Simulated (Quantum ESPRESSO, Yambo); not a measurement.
# Excitons of CuCl (Nantokite): kernels and approximations, part 4 of 4

Aim: follow the lowest exciton of CuCl (Nantokite) as the mesh is refined.

Quantum ESPRESSO 7.5 and Yambo 5.3.0; PBE and many-body steps on it, plane waves. Known limits of the many-body steps: not at the basis limit; d shell near the gap, gap tends to lie low; coarse k mesh; bindings not settled in the k mesh.

So far. Step 16 (Triplet (no exchange term)): The lowest triplet lies at 0.919 eV; without spin-orbit coupling triplets are dark, so no spectrum is read. Step 17 (Empty states on the mesh, 10×10×10 mesh, 22 bands): On this mesh the gap is 0.533 eV.

The database entry behind the starting cell differs from later determinations by our own check (0.1 to 0.3 % short, probably kX units), so it need not match the best structure at ambient conditions.

In doubt: a PseudoDojo file used here is known to give poor structures and forces, which bears on pressures, cells, forces and phonons.

## 19. k mesh (10×10×10)

This step: Bethe-Salpeter equation on PBE with a scissors shift, plane waves, norm-conserving pseudopotentials.

Contents of bse12.in:

```
optics
bss
bse
em1s
dipoles
rim_cut
RandQpts= 1000000
RandGvec= 1 RL
Chimod= "HARTREE"
BSKmod= "SEX"
BSEmod= "resonant"
BSSmod= "d"
BSENGexx= 20 Ry
BSENGBlk= 4 Ry
% BSEQptR
 1 | 1 |
%
% BSEBands
 11 | 14 |
%
% BEnRange
 0 | 3 | eV
%
% BDmRange
 0.1 | 0.1 | eV
%
BEnSteps= 61
% BLongDir
 1 | 0 | 0 |
%
% BndsRnXs
 5 | 22 |
%
NGsBlkXs= 4 Ry
% LongDrXs
 1 | 1 | 1 |
%
% KfnQP_E
 0.641 | 1.0 | 1.0 |
%
WRbsWF
FFTGvecs= 38 Ry
```

Run with:

```sh
OMP_NUM_THREADS=1 mpirun -n 4 yambo -F bse12.in -J bse12 -C bse12 > bse12.log
```

Output:

```text
 Yambo, version 5.3.0

 [02] CORE Variables Setup
 =========================

  [... cell, symmetries and grids as in the set-up ...]

  [02.05] Energies & Occupations
  ==============================

  [X] === General ===
  [X] Electronic Temperature                        :  0.000000  0.000000 [eV K]
  [X] Bosonic    Temperature                        :  0.000000  0.000000 [eV K]
  [X] Finite Temperature mode                       : no
  [X] El. density                                   :  0.65838E+24 [cm-3]
[...]
[08.01.04] Independent Particles properties @q1
   ===============================================

   ==========================================================

   [BSE] Exchange components :   459
   [BSE] Correlation components :    51   331

    [08.01.05.01] Screened interaction header I/O
    =============================================

    [08.01.05.02] Main kernel loop
    ==============================

    [08.01.05.03] Wave-Function Phases
    ==================================

    [BSE] WF phases found       :  52.95878 [o/o]

   [08.01.06] BSE solver(s) @q1
   ============================

   [08.01.07] Diago Solver @q1
   ===========================

 [11] Game Over & Game summary
```

Numbers from this step:

- transitions in the window: 3000
- direct gap of the transition levels: 1.174 eV
- lowest state: 0.9570 eV
- first strong exciton (over a fiftieth of the strongest listed): 0.9570 eV
- binding of the lowest state below the direct gap: 0.2173 eV
- Coulomb term of one mesh cell: 0.2304 eV

The binding is 0.94 times the screened Coulomb term of one mesh cell (0.23 eV), so it is not shown settled.

The lowest state lies at 0.957 eV, 0.217 eV under the direct gap.

## 20. Triplet (no exchange term)

bse13.in, as its differences from bse12.in of step 19:

```diff
@@ -12,3 +12,3 @@
 BSSmod= "d"
-BSENGexx= 20 Ry
+BSENGexx= 1 RL
 BSENGBlk= 4 Ry
```

Run with:

```sh
OMP_NUM_THREADS=1 mpirun -n 4 yambo -F bse13.in -J bse13,bse12_W -C bse13 > bse13.log
```

Output:

```text
 Yambo, version 5.3.0

 [02] CORE Variables Setup
 =========================

  [... cell, symmetries and grids as in the set-up ...]

  [02.05] Energies & Occupations
  ==============================

  [X] === General ===
  [X] Electronic Temperature                        :  0.000000  0.000000 [eV K]
  [X] Bosonic    Temperature                        :  0.000000  0.000000 [eV K]
  [X] Finite Temperature mode                       : no
  [X] El. density                                   :  0.65838E+24 [cm-3]
[...]
[06] Dipoles
 ============

  [06.01] Setup: observables and procedures
  =========================================

  [WARNING] [r,Vnl^pseudo] included in position and velocity dipoles.

  [WARNING] In case H contains other non local terms, these are neglected

 [07] Static Dielectric Matrix
 =============================

    [08.01.05.02] Main kernel loop
    ==============================

    [08.01.05.03] Wave-Function Phases
    ==================================

    [BSE] WF phases found       :  52.95878 [o/o]

   [08.01.06] BSE solver(s) @q1
   ============================

   [08.01.07] Diago Solver @q1
   ===========================

 [11] Game Over & Game summary
```

The lowest triplet lies at 0.953 eV; without spin-orbit coupling triplets are dark, so no spectrum is read.

## 21. Empty states on the mesh, 12×12×12 mesh, 22 bands

This step: Quantum ESPRESSO 7.5; DFT, PBE, plane waves, norm-conserving pseudopotentials.

Contents of pw.in:

```
&control
  calculation = 'nscf'
  prefix = 'x'
  outdir = 'o'
  pseudo_dir = 'pseudo'
/
&system
  ibrav = 0
  nat = 2
  ntyp = 2
  ecutwfc = 84.0
  nbnd = 22
  force_symmorphic = .true.
/
&electrons
  conv_thr = 1e-9
  electron_maxstep = 80
  diago_full_acc = .true.
  diago_thr_init = 5e-6
/
ATOMIC_SPECIES
  Cu 63.546 Cu.upf
  Cl 35.45 Cl.upf
CELL_PARAMETERS angstrom
  -0.0000000000 2.7028500000 2.7028500000
  2.7028500000 -0.0000000000 2.7028500000
  2.7028500000 2.7028500000 -0.0000000000
ATOMIC_POSITIONS crystal
  Cu 0.0000000000 0.0000000000 0.0000000000
  Cl 0.2500000000 0.2500000000 0.2500000000
K_POINTS automatic
  12 12 12 0 0 0
```

Run with:

```sh
OMP_NUM_THREADS=1 mpirun -n 4 pw.x -nk 4 -in pw.in > pw.out
```

Output:

```text
[banner, memory and clock lines left out]
Program PWSCF v.7.5 starts

     Atomic positions and unit cell read from directory:
     o/x.save/

     Message from routine setup:
     using ibrav=0 with symmetry is DISCOURAGED, use correct ibrav instead

     G-vector sticks info

     bravais-lattice index     =            0
     lattice parameter (alat)  =       7.2233  a.u.
     unit-cell volume          =     266.4971 (a.u.)^3
     number of atoms/cell      =            2
     number of atomic types    =            2
     number of electrons       =        26.00
[...]
-103.4665 -60.9046 -60.9046 -60.9045  -9.4130   2.5201   2.6643   2.6643
     6.1220   6.1220   7.4069   7.5888   7.5888   8.5100  14.0933  14.3585
    14.3585  18.7782  18.7782  20.7107  21.7844  22.7284

          k = 0.1179 0.1179-0.1179 (  3482 PWs)   bands (ev):

  -103.4665 -60.9047 -60.9046 -60.9046  -9.3348   2.1625   2.6692   2.6692
     6.1145   6.1145   7.0929   7.4967   7.4967   9.1595  13.7750  14.5814
    14.5814  18.3956  18.3956  20.5503  22.3411  23.9563

          k = 0.1768 0.1768-0.1768 (  3461 PWs)   bands (ev):

     [... further k-points ...]

     highest occupied, lowest unoccupied level (ev):     7.6222    8.1554

     XML data file, pseudopotentials, collected wavefunctions
```

It took 10 s on 4 MPI ranks; peak memory 0.23 GiB.

Numbers from this step:

- gap: 0.5333 eV
- k of the valence top: 0, 0, 0
- k of the conduction bottom: 0, 0, 0
- least direct gap: 0.5333 eV
- k points computed: 72
- lowest point of the top converged band, above the valence top: 14.58 eV

On this mesh the gap is 0.533 eV.

## 22. Conversion and set-up

This step: Yambo 5.3.0; conversion and set-up on PBE, plane waves, norm-conserving pseudopotentials.

Run with:

```sh
(cd o/x.save; p2y > p2y.log; mv SAVE ../..); yambo > setup.log
```

Output:

```text
 Yambo, version 5.3.0

 [02] CORE Variables Setup
 =========================

  [02.01] Unit cells
  ==================

  Cell kind             :  FCC
  Atoms in the cell     :  Cu  Cl
  number of Cu atoms    :  1
  number of Cl atoms    :  1

  List of atomic masses
  Mass of Cu    :  63.54600
  Mass of Cl    :  35.45000

  List of atomic coordinates    : [cc]
  Cu1       :  0.000000  0.000000  0.000000  order 1
  Cl1       :  2.553823  2.553823  2.553823  order 2

  Alat factors          :  5.107646  5.107646  5.107646 [a.u.]
  Direct lattice volume :  266.4971 [a.u.]
[...]
Q [ 2]         [rlu]: -0.40281E-17  0.29108E-17  0.83333E-01
 Q [ 3]         [rlu]: -0.24530E-16 -0.24530E-16  0.16667
[...]
Q [ 8]         [rlu]: -0.15887E-17  0.83333E-01  0.83333E-01
 Q [ 9]         [rlu]: -0.53263E-17  0.83333E-01  0.16667
 Q [10]         [rlu]: -0.24530E-16  0.83333E-01  0.25000
     [... 38 further rows ...]
 Q [49]         [rlu]:  0.083333  0.250000  0.333333
 Q [50]         [rlu]:  0.083333  0.250000  0.416667

 Remaining 22 points informations can be written running with -fatlog

  [03.01] X indexes
  =================

   [03.01.01] Sigma indexes
   ========================

 [06] Game Over & Game summary
```

## 23. k mesh (12×12×12)

This step: Bethe-Salpeter equation on PBE with a scissors shift, plane waves, norm-conserving pseudopotentials.

bse15.in, as its differences from bse13.in of step 20:

```diff
@@ -12,3 +12,3 @@
 BSSmod= "d"
-BSENGexx= 1 RL
+BSENGexx= 20 Ry
 BSENGBlk= 4 Ry
```

Run with:

```sh
OMP_NUM_THREADS=1 mpirun -n 4 yambo -F bse15.in -J bse15 -C bse15 > bse15.log
```

Output:

```text
 Yambo, version 5.3.0

 [02] CORE Variables Setup
 =========================

  [... cell, symmetries and grids as in the set-up ...]

  [02.05] Energies & Occupations
  ==============================

  [X] === General ===
  [X] Electronic Temperature                        :  0.000000  0.000000 [eV K]
  [X] Bosonic    Temperature                        :  0.000000  0.000000 [eV K]
  [X] Finite Temperature mode                       : no
  [X] El. density                                   :  0.65838E+24 [cm-3]
[...]
[08.01.04] Independent Particles properties @q1
   ===============================================

   ==========================================================

   [BSE] Exchange components :   459
   [BSE] Correlation components :    51   331

    [08.01.05.01] Screened interaction header I/O
    =============================================

    [08.01.05.02] Main kernel loop
    ==============================

    [08.01.05.03] Wave-Function Phases
    ==================================

    [BSE] WF phases found       :  57.79080 [o/o]

   [08.01.06] BSE solver(s) @q1
   ============================

   [08.01.07] Diago Solver @q1
   ===========================

 [11] Game Over & Game summary
```

Numbers from this step:

- transitions in the window: 5184
- direct gap of the transition levels: 1.174 eV
- lowest state: 0.9853 eV
- first strong exciton (over a fiftieth of the strongest listed): 0.9853 eV
- binding of the lowest state below the direct gap: 0.1889 eV
- Coulomb term of one mesh cell: 0.1966 eV

The binding is 0.96 times the screened Coulomb term of one mesh cell (0.20 eV), so it is not shown settled.

The lowest state lies at 0.985 eV, 0.189 eV under the direct gap.

Field along x; broadening 0.1 eV; transition window only. Limits: finite bands, cutoff and mesh; d shell near the gap, gap tends to lie low; exciton not shown settled in the k mesh. The ε₂ by photon energy; read off at these points:

```csv
photon energy (eV),BSE,no electron-hole interaction
0.00,0.0484,0.0259
0.20,0.0667,0.0324
0.35,0.0902,0.0396
0.55,0.155,0.0552
0.70,0.286,0.0772
0.90,1.18,0.153
1.00,1.99,0.268
1.05,1.61,0.389
1.25,2.24,0.669
1.30,2.43,0.535
1.40,1.29,0.589
1.60,0.813,1.48
1.75,1.10,1.00
1.80,1.25,0.795
1.95,0.922,0.784
2.10,1.06,0.790
2.30,0.653,1.39
2.45,1.11,0.793
2.50,1.35,0.622
2.65,1.01,0.683
2.80,0.940,0.829
3.00,1.05,0.905
```

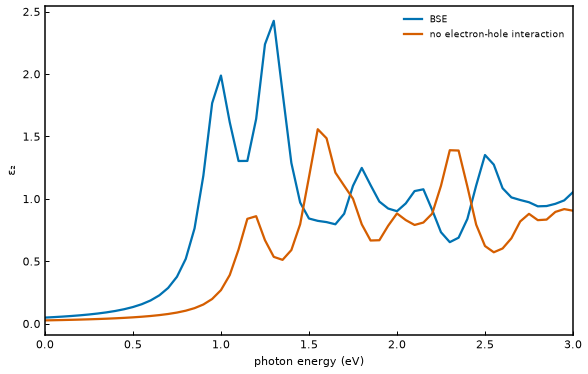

ε₂, plotted against photon energy.

The program warns that the window of bands cuts a degenerate level, which breaks the symmetry of states and spectrum.

## 24. Triplet (no exchange term)

bse16.in, as its differences from bse15.in of step 23:

```diff
@@ -12,3 +12,3 @@
 BSSmod= "d"
-BSENGexx= 20 Ry
+BSENGexx= 1 RL
 BSENGBlk= 4 Ry
```

Run with:

```sh
OMP_NUM_THREADS=1 mpirun -n 4 yambo -F bse16.in -J bse16,bse15_W -C bse16 > bse16.log
```

Output:

```text
 Yambo, version 5.3.0

 [02] CORE Variables Setup
 =========================

  [... cell, symmetries and grids as in the set-up ...]

  [02.05] Energies & Occupations
  ==============================

  [X] === General ===
  [X] Electronic Temperature                        :  0.000000  0.000000 [eV K]
  [X] Bosonic    Temperature                        :  0.000000  0.000000 [eV K]
  [X] Finite Temperature mode                       : no
  [X] El. density                                   :  0.65838E+24 [cm-3]
[...]
[06] Dipoles
 ============

  [06.01] Setup: observables and procedures
  =========================================

  [WARNING] [r,Vnl^pseudo] included in position and velocity dipoles.

  [WARNING] In case H contains other non local terms, these are neglected

 [07] Static Dielectric Matrix
 =============================

    [08.01.05.02] Main kernel loop
    ==============================

    [08.01.05.03] Wave-Function Phases
    ==================================

    [BSE] WF phases found       :  57.79080 [o/o]

   [08.01.06] BSE solver(s) @q1
   ============================

   [08.01.07] Diago Solver @q1
   ===========================

 [11] Game Over & Game summary
```

The lowest triplet lies at 0.982 eV; without spin-orbit coupling triplets are dark, so no spectrum is read.

The program warns that the window of bands cuts a degenerate level, which breaks the symmetry of states and spectrum.

## 25. Spectrum in a wider window

Contents of bse17.in:

```
optics
bss
bse
em1s
dipoles
rim_cut
RandQpts= 1000000
RandGvec= 1 RL
Chimod= "HARTREE"
BSKmod= "SEX"
BSEmod= "resonant"
BSSmod= "h"
BSENGexx= 20 Ry
BSENGBlk= 4 Ry
% BSEQptR
 1 | 1 |
%
% BSEBands
 9 | 15 |
%
% BEnRange
 0 | 6 | eV
%
% BDmRange
 0.1 | 0.1 | eV
%
BEnSteps= 121
% BLongDir
 1 | 0 | 0 |
%
% BndsRnXs
 5 | 22 |
%
NGsBlkXs= 4 Ry
% LongDrXs
 1 | 1 | 1 |
%
% KfnQP_E
 0.641 | 1.0 | 1.0 |
%
BSHayTrs= -0.02
FFTGvecs= 38 Ry
```

Run with:

```sh
OMP_NUM_THREADS=1 mpirun -n 4 yambo -F bse17.in -J bse17,bse15_W -C bse17 > bse17.log
```

Output:

```text
 Yambo, version 5.3.0

 [02] CORE Variables Setup
 =========================

  [... cell, symmetries and grids as in the set-up ...]

  [02.05] Energies & Occupations
  ==============================

  [X] === General ===
  [X] Electronic Temperature                        :  0.000000  0.000000 [eV K]
  [X] Bosonic    Temperature                        :  0.000000  0.000000 [eV K]
  [X] Finite Temperature mode                       : no
  [X] El. density                                   :  0.65838E+24 [cm-3]
[...]
============================

   [08.01.07] Haydock Solver in the optics basis @q1 using the hermitian scheme
   ============================================================================

   Accuracy (requested)      : -0.020000 [o/o]

   [WARNING] [EPS_extend] Possible inaccuracy in the EPS prolungation

   [WARNING] [EPS_extend] Possible inaccuracy in the EPS prolungation

   [WARNING] [EPS_extend] Possible inaccuracy in the EPS prolungation

[...]
[WARNING] [EPS_extend] Possible inaccuracy in the EPS prolungation

   [WARNING] [EPS_extend] Possible inaccuracy in the EPS prolungation
   Iterations                :  110

 [11] Game Over & Game summary
```

Numbers from this step:

| Quantity | Value |
| --- | --- |
| transitions in the window | 17280 |
| direct gap of the transition levels | 1.174 eV |

The program warns that the window of bands cuts a degenerate level, which breaks the symmetry of states and spectrum.

## 26. The runs together

```csv
run,mesh,transitions,broadening (eV),direct gap (eV),lowest state (eV),binding (eV),mesh cell's term (eV),tallest peak (eV),height
excitons,4×4×4,192,0.1,1.174,0.935,0.239,0.262,0.95,22.3
triplet (no exchange term),4×4×4,192,0.1,1.174,0.918,0.256,0.262,-,-
k mesh (6×6×6),6×6×6,1080,0.1,1.174,0.898,0.276,0.302,0.90,7.47
triplet (no exchange term),6×6×6,1080,0.1,1.174,0.889,0.285,0.302,-,-
k mesh (8×8×8),8×8×8,1536,0.1,1.174,0.924,0.251,0.271,0.90,3.58
triplet (no exchange term),8×8×8,1536,0.1,1.174,0.919,0.256,0.271,-,-
k mesh (10×10×10),10×10×10,3000,0.1,1.174,0.957,0.217,0.230,0.95,2.48
triplet (no exchange term),10×10×10,3000,0.1,1.174,0.953,0.221,0.230,-,-
k mesh (12×12×12),12×12×12,5184,0.1,1.174,0.985,0.189,0.197,1.30,2.43
triplet (no exchange term),12×12×12,5184,0.1,1.174,0.982,0.192,0.197,-,-
spectrum in a wider window,12×12×12,17280,0.1,1.174,-,-,-,4.70,4.56
```

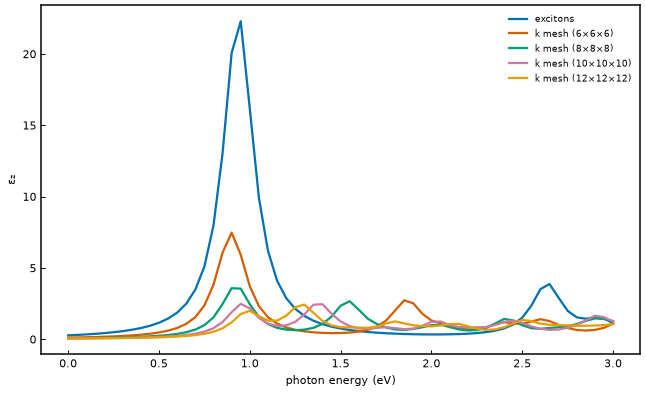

The spectra of the runs.

## 27. Results

- excitons: lowest state 0.935 eV (not settled in the k mesh)
- triplet (no exchange term): lowest state 0.918 eV (not settled in the k mesh)
- k mesh (6×6×6): lowest state 0.898 eV (not settled in the k mesh)
- triplet (no exchange term): lowest state 0.889 eV (not settled in the k mesh)
- k mesh (8×8×8): lowest state 0.924 eV (not settled in the k mesh)
- triplet (no exchange term): lowest state 0.919 eV (not settled in the k mesh)
- k mesh (10×10×10): lowest state 0.957 eV (not settled in the k mesh)
- triplet (no exchange term): lowest state 0.953 eV (not settled in the k mesh)
- k mesh (12×12×12): lowest state 0.985 eV (not settled in the k mesh)
- triplet (no exchange term): lowest state 0.982 eV (not settled in the k mesh)

What this shows: On the 4×4×4 mesh the lowest exciton lies at 0.935 eV, 0.239 eV below the direct gap; one cell of the mesh carries a screened Coulomb term of 0.26 eV, so this binding is not shown settled. Between the two densest meshes the binding falls by 0.84 of the fall in the mesh cell's term (the screened Coulomb energy of a charge repeated on the supercell that the mesh stands for). The binding is still 1.0 times that term, so the mesh does not resolve the exciton and no limit can be drawn. Triplet (no exchange term), against «excitons (4×4×4)»: the lowest state moves by −0.017 eV (keys changed: BSENGexx). Triplets are dark. k mesh (6×6×6), against «excitons (4×4×4)»: the lowest state moves by −0.037 eV (keys changed: BSEBands, the mesh and the band window). Triplet (no exchange term), against «k mesh (6×6×6)»: the lowest state moves by −0.009 eV (keys changed: BSENGexx). Triplets are dark. k mesh (8×8×8), against «k mesh (6×6×6)»: the lowest state moves by +0.026 eV (keys changed: BSEBands, the mesh and the band window). Triplet (no exchange term), against «k mesh (8×8×8)»: the lowest state stays within 0.01 eV (keys changed: BSENGexx). Triplets are dark. k mesh (10×10×10), against «k mesh (8×8×8)»: the lowest state moves by +0.033 eV. Triplet (no exchange term), against «k mesh (10×10×10)»: the lowest state stays within 0.01 eV (keys changed: BSENGexx). Triplets are dark. k mesh (12×12×12), against «k mesh (10×10×10)»: the lowest state moves by +0.028 eV. Triplet (no exchange term), against «k mesh (12×12×12)»: the lowest state stays within 0.01 eV (keys changed: BSENGexx). Triplets are dark. A rigid shift treats all transitions alike. In the G0W0 table the openings from the upper filled bands to the empty bands at the same k run from +0.64 to +1.05 eV (median +0.85), where the shift is +0.64 eV, so peaks stand off by such differences. Lines within a few meV of each other can be one level split by numerical noise, or distinct levels. Screening is static and electronic alone, and only transitions inside the band window count. The 4×4×4 mesh is coarse for this cell, which bears on the long-range parts of exchange and screening. A d shell, filled or nearly so, lies near the gap. One-shot GW converges very slowly in bands there, not always from below, and on a semilocal start the gap tends to come out low; starts rich in exact exchange can overshoot instead.

[Paths, hosts, dates, memory and timing lines, banners, echoed tables and standing remarks are left out of the program output.]

[Logs are printed without paths, hosts, clocks, repeated set-up lines and the standing remarks that a program may print on its own settings, such as how far it seeks lower states.]

[Runs of the session that timed out or met a known fault of the program may be left out.]

[Hosts, paths, dates, database ids (printed as entryN), source tags and the programs' standing remarks are cut or masked in the printed files.]
